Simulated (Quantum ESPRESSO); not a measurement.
# Band extrema and thermoelectric coefficients of SnS, part 2 of 5

Aim: where do the bands of SnS have their extrema, how heavy are electrons and holes, and what Seebeck coefficient follows?

Quantum ESPRESSO 7.5; DFT PBEsol, scalar-relativistic, plane waves, PseudoDojo norm-conserving pseudopotentials.

So far, gap on the ground-state mesh (eV): step 2 (a first look on a coarse mesh) 0.923.

### 3. Ground state

The self-consistent density of the unstrained cell, on which its band runs build.

File scf.in:

```
 &control
    calculation='scf',
    prefix='x',
    outdir='./tmp',
    pseudo_dir='./pseudo',
    tprnfor=.true.,
    tstress=.true.,
 /
 &system
    ibrav=0,
    nat=8,
    ntyp=2,
    ecutwfc=72.0,
    occupations='fixed',
    nbnd=42,
 /
 &electrons
    conv_thr=1.0d-12,
    mixing_beta=0.7,
    electron_maxstep=100,
 /
ATOMIC_SPECIES
 Sn    118.7100  Sn.upf
 S      32.0600  S.upf
CELL_PARAMETERS angstrom
    11.200000000    0.000000000    0.000000000
     0.000000000    3.987000000    0.000000000
     0.000000000    0.000000000    4.334000000
ATOMIC_POSITIONS crystal
 Sn     0.119400000   0.250000000   0.119800000
 Sn     0.380600000   0.750000000   0.619800000
 Sn     0.619400000   0.250000000   0.380200000
 Sn     0.880600000   0.750000000   0.880200000
 S      0.850800000   0.250000000   0.479300000
 S      0.649200000   0.750000000   0.979300000
 S      0.350800000   0.250000000   0.020700000
 S      0.149200000   0.750000000   0.520700000
K_POINTS automatic
 4 8 6 0 0 0
```

Launch:

```
OMP_NUM_THREADS=1 mpirun -n 4 pw.x -nk 4 -in scf.in > scf.out
```

What it wrote:

```text
[banner, memory and clock lines left out]
Program PWSCF v.7.5

     Message from routine setup:
     using ibrav=0 with symmetry is DISCOURAGED, use correct ibrav instead

     G-vector sticks info

     bravais-lattice index     =            0
     lattice parameter (alat)  =      21.1649  a.u.
     unit-cell volume          =    1306.0198 (a.u.)^3
     number of atoms/cell      =            8
     number of atomic types    =            2
     number of electrons       =        80.00
     number of Kohn-Sham states=           42
     kinetic-energy cutoff     =      72.0000  Ry
     charge density cutoff     =     288.0000  Ry
     scf convergence threshold =      1.0E-12
     mixing beta               =       0.7000
     number of iterations used =            8  plain     mixing
     Exchange-correlation= PBESOL
                           (   1   4  10   8   0   0   0)

     celldm(1)=  21.164933  celldm(2)=   0.000000  celldm(3)=   0.000000
     celldm(4)=   0.000000  celldm(5)=   0.000000  celldm(6)=   0.000000

     crystal axes: (cart. coord. in units of alat)
               a(1) = (   1.000000   0.000000   0.000000 )
               a(2) = (   0.000000   0.355982   0.000000 )
               a(3) = (   0.000000   0.000000   0.386964 )

     reciprocal axes: (cart. coord. in units 2 pi/alat)
               b(1) = (  1.000000  0.000000  0.000000 )
               b(2) = (  0.000000  2.809130  0.000000 )
               b(3) = (  0.000000  0.000000  2.584218 )

     PseudoPot. # 1 for Sn read from file:
     ./pseudo/Sn.upf
     Pseudo is Norm-conserving + core correction, Zval = 14.0
     Using radial grid of 1628 points,  6 beta functions with:
                l(1) =   0
                l(2) =   0
                l(3) =   1
                l(4) =   1
                l(5) =   2
                l(6) =   2

     PseudoPot. # 2 for S  read from file:
     ./pseudo/S.upf
     Pseudo is Norm-conserving + core correction, Zval =  6.0
     Using radial grid of 1146 points,  6 beta functions with:
                l(1) =   0
                l(2) =   0
                l(3) =   1
                l(4) =   1
                l(5) =   2
                l(6) =   2

     atomic species   valence    mass     pseudopotential
     Sn               14.00   118.71000     Sn( 1.00)
     S                 6.00    32.06000     S ( 1.00)

      8 Sym. Ops., with inversion, found ( 6 have fractional translation)

   Cartesian axes

     site n.     atom                  positions (alat units)
         1        Sn     tau(   1) = (   0.1194000   0.0889955   0.0463583  )
         2        Sn     tau(   2) = (   0.3806000   0.2669866   0.2398405  )
         3        Sn     tau(   3) = (   0.6194000   0.0889955   0.1471238  )
         4        Sn     tau(   4) = (   0.8806000   0.2669866   0.3406060  )
         5        S      tau(   5) = (   0.8508000   0.0889955   0.1854720  )
         6        S      tau(   6) = (   0.6492000   0.2669866   0.3789541  )
         7        S      tau(   7) = (   0.3508000   0.0889955   0.0080102  )
         8        S      tau(   8) = (   0.1492000   0.2669866   0.2014923  )

     number of k points=    60
                       cart. coord. in units 2pi/alat
        k(    1) = (   0.0000000   0.0000000   0.0000000), wk =   0.0104167
        k(    2) = (   0.0000000   0.0000000   0.4307030), wk =   0.0208333
        k(    3) = (   0.0000000   0.0000000   0.8614059), wk =   0.0208333
        k(    4) = (   0.0000000   0.0000000  -1.2921089), wk =   0.0104167
        k(    5) = (   0.0000000   0.3511412   0.0000000), wk =   0.0208333
        k(    6) = (   0.0000000   0.3511412   0.4307030), wk =   0.0416667
        k(    7) = (   0.0000000   0.3511412   0.8614059), wk =   0.0416667
        k(    8) = (   0.0000000   0.3511412  -1.2921089), wk =   0.0208333
        k(    9) = (   0.0000000   0.7022824   0.0000000), wk =   0.0208333
        k(   10) = (   0.0000000   0.7022824   0.4307030), wk =   0.0416667
        k(   11) = (   0.0000000   0.7022824   0.8614059), wk =   0.0416667
        k(   12) = (   0.0000000   0.7022824  -1.2921089), wk =   0.0208333
        k(   13) = (   0.0000000   1.0534236   0.0000000), wk =   0.0208333
        k(   14) = (   0.0000000   1.0534236   0.4307030), wk =   0.0416667
        k(   15) = (   0.0000000   1.0534236   0.8614059), wk =   0.0416667
        k(   16) = (   0.0000000   1.0534236  -1.2921089), wk =   0.0208333
[...]
k(   53) = (  -0.5000000   1.0534236   0.0000000), wk =   0.0208333
        k(   54) = (  -0.5000000   1.0534236   0.4307030), wk =   0.0416667
        k(   55) = (  -0.5000000   1.0534236   0.8614059), wk =   0.0416667
        k(   56) = (  -0.5000000   1.0534236  -1.2921089), wk =   0.0208333
        k(   57) = (  -0.5000000  -1.4045648   0.0000000), wk =   0.0104167
        k(   58) = (  -0.5000000  -1.4045648   0.4307030), wk =   0.0208333
        k(   59) = (  -0.5000000  -1.4045648   0.8614059), wk =   0.0208333
        k(   60) = (  -0.5000000  -1.4045648  -1.2921089), wk =   0.0104167

     Dense  grid:   107779 G-vectors     FFT dimensions: ( 120,  48,  48)

     Initial potential from superposition of free atoms

     starting charge      79.9943, renormalised to      80.0000
     Starting wfcs are   52 randomized atomic wfcs

     per-process dynamical memory:   220.6 Mb

     Self-consistent Calculation

     iteration #  1     ecut=    72.00 Ry     beta= 0.70
     Davidson diagonalization with overlap
     ethr =  1.00E-02,  avg # of iterations =  2.3

     Threshold (ethr) on eigenvalues was too large:
     Diagonalizing with lowered threshold

     Davidson diagonalization with overlap
     ethr =  4.26E-04,  avg # of iterations =  3.2

     total energy              =    -717.32437686 Ry
     estimated scf accuracy    <       0.31803360 Ry

     iteration #  2     ecut=    72.00 Ry     beta= 0.70
     Davidson diagonalization with overlap
     ethr =  3.98E-04,  avg # of iterations =  3.4

     total energy              =    -717.41194699 Ry
     estimated scf accuracy    <       0.23882163 Ry

     iteration #  3     ecut=    72.00 Ry     beta= 0.70
     Davidson diagonalization with overlap
     ethr =  2.99E-04,  avg # of iterations =  2.1

     total energy              =    -717.45630742 Ry
     estimated scf accuracy    <       0.00437623 Ry

     iteration #  4     ecut=    72.00 Ry     beta= 0.70
     Davidson diagonalization with overlap
     ethr =  5.47E-06,  avg # of iterations =  6.8

     total energy              =    -717.45854490 Ry
     estimated scf accuracy    <       0.00206867 Ry

[...]
0.1662   1.1184   1.5010   2.2495   3.7160   5.1340   5.3984   5.7259
     6.1125   6.1344   6.2688   6.4528   6.9010   7.7581   7.8055   8.2152
     9.4298  10.0621

          k = 0.0000 0.0000-1.2921 ( 13542 PWs)   bands (ev):

   -12.8712 -12.8712 -12.8560 -12.8560 -12.8536 -12.8536 -12.8433 -12.8433
[...]
9.7652   9.7652

          k = 0.0000 0.3511 0.0000 ( 13427 PWs)   bands (ev):

[...]
9.3281  10.7729

          k = 0.0000 0.3511 0.4307 ( 13458 PWs)   bands (ev):

[...]
9.5056  10.3430

          k = 0.0000 0.3511 0.8614 ( 13486 PWs)   bands (ev):

[...]
9.9178  10.0009

          k = 0.0000 0.3511-1.2921 ( 13494 PWs)   bands (ev):

[...]
9.7223   9.7223

          k = 0.0000 0.7023 0.0000 ( 13478 PWs)   bands (ev):

[...]
9.4326   9.6782

          k = 0.0000 0.7023 0.4307 ( 13469 PWs)   bands (ev):

[...]
9.7022  10.0830

          k = 0.0000 0.7023 0.8614 ( 13486 PWs)   bands (ev):

[...]
9.3844  10.4899

          k = 0.0000 0.7023-1.2921 ( 13480 PWs)   bands (ev):

[...]
9.9059   9.9059

          k = 0.0000 1.0534 0.0000 ( 13472 PWs)   bands (ev):

[...]
9.2160   9.9699

          k = 0.0000 1.0534 0.4307 ( 13511 PWs)   bands (ev):

[...]
9.4517   9.7769

          k = 0.0000 1.0534 0.8614 ( 13493 PWs)   bands (ev):

[...]
9.5237  11.0466

          k = 0.0000 1.0534-1.2921 ( 13480 PWs)   bands (ev):

[...]
10.4612  10.4612

          k = 0.0000-1.4046 0.0000 ( 13452 PWs)   bands (ev):

[...]
k = 0.0000-1.4046 0.4307 ( 13490 PWs)   bands (ev):

[...]
k = 0.0000-1.4046 0.8614 ( 13502 PWs)   bands (ev):

[...]
k = 0.0000-1.4046-1.2921 ( 13480 PWs)   bands (ev):

[...]
k = 0.2500 0.0000 0.0000 ( 13447 PWs)   bands (ev):

[...]
k = 0.2500 0.0000 0.4307 ( 13455 PWs)   bands (ev):

[...]
k = 0.2500 0.0000 0.8614 ( 13493 PWs)   bands (ev):

[...]
k = 0.2500 0.0000-1.2921 ( 13496 PWs)   bands (ev):

[...]
k = 0.2500 0.3511 0.0000 ( 13453 PWs)   bands (ev):

[...]
k = 0.2500 0.3511 0.4307 ( 13455 PWs)   bands (ev):

[...]
k = 0.2500 0.3511 0.8614 ( 13483 PWs)   bands (ev):

[...]
k = 0.2500 0.3511-1.2921 ( 13496 PWs)   bands (ev):

[...]
k = 0.2500 0.7023 0.0000 ( 13461 PWs)   bands (ev):

[...]
k = 0.2500 0.7023 0.4307 ( 13464 PWs)   bands (ev):

[...]
k = 0.2500 0.7023 0.8614 ( 13467 PWs)   bands (ev):

[...]
k = 0.2500 0.7023-1.2921 ( 13480 PWs)   bands (ev):

[...]
k = 0.2500 1.0534 0.0000 ( 13465 PWs)   bands (ev):

[...]
k = 0.2500 1.0534 0.4307 ( 13488 PWs)   bands (ev):

[...]
k = 0.2500 1.0534 0.8614 ( 13467 PWs)   bands (ev):

[...]
k = 0.2500 1.0534-1.2921 ( 13472 PWs)   bands (ev):

[...]
k = 0.2500-1.4046 0.0000 ( 13464 PWs)   bands (ev):

[...]
k = 0.2500-1.4046 0.4307 ( 13478 PWs)   bands (ev):

[...]
k = 0.2500-1.4046 0.8614 ( 13496 PWs)   bands (ev):

[...]
k = 0.2500-1.4046-1.2921 ( 13484 PWs)   bands (ev):

[...]
k =-0.5000 0.0000 0.0000 ( 13394 PWs)   bands (ev):

[...]
k =-0.5000 0.0000 0.4307 ( 13446 PWs)   bands (ev):

[...]
k =-0.5000 0.0000 0.8614 ( 13504 PWs)   bands (ev):

[...]
k =-0.5000 0.0000-1.2921 ( 13500 PWs)   bands (ev):

[...]
k =-0.5000 0.3511 0.0000 ( 13416 PWs)   bands (ev):

[...]
k =-0.5000 0.3511 0.4307 ( 13454 PWs)   bands (ev):

[...]
k =-0.5000 0.3511 0.8614 ( 13478 PWs)   bands (ev):

[...]
k =-0.5000 0.3511-1.2921 ( 13508 PWs)   bands (ev):

[...]
k =-0.5000 0.7023 0.0000 ( 13456 PWs)   bands (ev):

[...]
k =-0.5000 0.7023 0.4307 ( 13460 PWs)   bands (ev):

[...]
k =-0.5000 0.7023 0.8614 ( 13484 PWs)   bands (ev):

[...]
k =-0.5000 0.7023-1.2921 ( 13484 PWs)   bands (ev):

[...]
k =-0.5000 1.0534 0.0000 ( 13486 PWs)   bands (ev):

[...]
9.5218   9.5218

          k =-0.5000 1.0534 0.4307 ( 13478 PWs)   bands (ev):

[...]
10.0979  10.0979

          k =-0.5000 1.0534 0.8614 ( 13476 PWs)   bands (ev):

[...]
10.7373  10.7373

          k =-0.5000 1.0534-1.2921 ( 13512 PWs)   bands (ev):

[...]
10.7388  10.7388

          k =-0.5000-1.4046 0.0000 ( 13476 PWs)   bands (ev):

[...]
9.9161   9.9161

          k =-0.5000-1.4046 0.4307 ( 13500 PWs)   bands (ev):

[...]
10.2182  10.2182

          k =-0.5000-1.4046 0.8614 ( 13504 PWs)   bands (ev):

[...]
-12.7788 -12.7788 -12.7788 -12.7788  -4.0243  -4.0243  -4.0243  -4.0243
     1.2935   1.2935   1.2935   1.2935   3.8556   3.8556   3.8556   3.8556
     4.9722   4.9722   4.9722   4.9722   6.6681   6.6681   6.6681   6.6681
    10.9664  10.9664

          k =-0.5000-1.4046-1.2921 ( 13488 PWs)   bands (ev):

   -12.8796 -12.8796 -12.8796 -12.8796 -12.8428 -12.8428 -12.8428 -12.8428
   -12.8271 -12.8271 -12.8271 -12.8271 -12.8038 -12.8038 -12.8038 -12.8038
   -12.7786 -12.7786 -12.7786 -12.7786  -3.9520  -3.9520  -3.9520  -3.9520
     1.4821   1.4821   1.4821   1.4821   3.6218   3.6218   3.6218   3.6218
     4.4098   4.4098   4.4098   4.4098   6.6794   6.6794   6.6794   6.6794
    10.9045  10.9045

     highest occupied, lowest unoccupied level (ev):     8.2659    9.1896

!    total energy              =    -717.45886210 Ry
     estimated scf accuracy    <          1.9E-13 Ry

     The total energy is the sum of the following terms:
     one-electron contribution =    -226.04643693 Ry
     hartree contribution      =     160.61114324 Ry
     xc contribution           =    -199.60482016 Ry
     ewald contribution        =    -452.41874825 Ry

     convergence has been achieved in  14 iterations

     Forces acting on atoms (cartesian axes, Ry/au):

     atom    1 type  1   force =    -0.00276017    0.00000000   -0.00170862
     atom    2 type  1   force =     0.00276017    0.00000000   -0.00170862
     atom    3 type  1   force =    -0.00276017    0.00000000    0.00170862
     atom    4 type  1   force =     0.00276017    0.00000000    0.00170862
     atom    5 type  2   force =     0.00340706    0.00000000   -0.00199733
     atom    6 type  2   force =    -0.00340706   -0.00000000   -0.00199733
     atom    7 type  2   force =     0.00340706   -0.00000000    0.00199733
     atom    8 type  2   force =    -0.00340706   -0.00000000    0.00199733

     Total force =     0.010225     Total SCF correction =     0.000001

     Computing stress (Cartesian axis) and pressure

          total   stress  (Ry/bohr**3)                   (kbar)     P=       -6.62
  -0.00003309   0.00000000   0.00000000           -4.87        0.00        0.00
   0.00000000  -0.00004555   0.00000000            0.00       -6.70        0.00
   0.00000000   0.00000000  -0.00005635            0.00        0.00       -8.29

     XML data file, charge density, pseudopotentials, collected wavefunctions
```

Wall time 3.6 min (4 MPI ranks of Arm Neoverse V2, shared host); peak memory 0.32 GiB; 15 min of CPU time.

Numbers from this step:

- free energy: -9761.5251 eV
- energy per atom: -1220.1906 eV
- pressure: -0.662 GPa
- gap on the ground-state mesh: 0.9237 eV

Force by atom:

```csv
atom,x (eV/Å),y (eV/Å),z (eV/Å),size
Sn1,-0.071,0.000,-0.044,0.083
Sn2,0.071,0.000,-0.044,0.083
Sn3,-0.071,0.000,0.044,0.083
Sn4,0.071,0.000,0.044,0.083
S5,0.088,0.000,-0.051,0.102
S6,-0.088,0.000,-0.051,0.102
S7,0.088,0.000,0.051,0.102
S8,-0.088,0.000,0.051,0.102
```

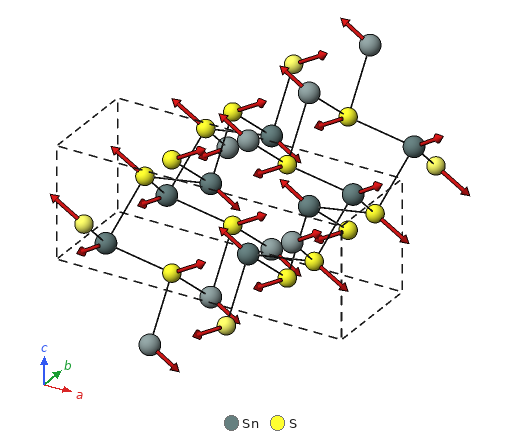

Force as arrows, the longest 0.102 eV/Å. 1×2×1 cells are drawn. Some periodic images of atoms are drawn too.

(Part 2 of 5 ends here.)

[Launcher and loader lines and one remark on files are left out of these logs.]

[Logs are printed without paths, hosts, clocks, repeated set-up lines and the standing remarks that a program may print on its own settings, such as how far it seeks lower states.]

[Hosts, paths, dates, database ids (printed as entryN), source tags and the programs' standing remarks are cut or masked in the printed files.]
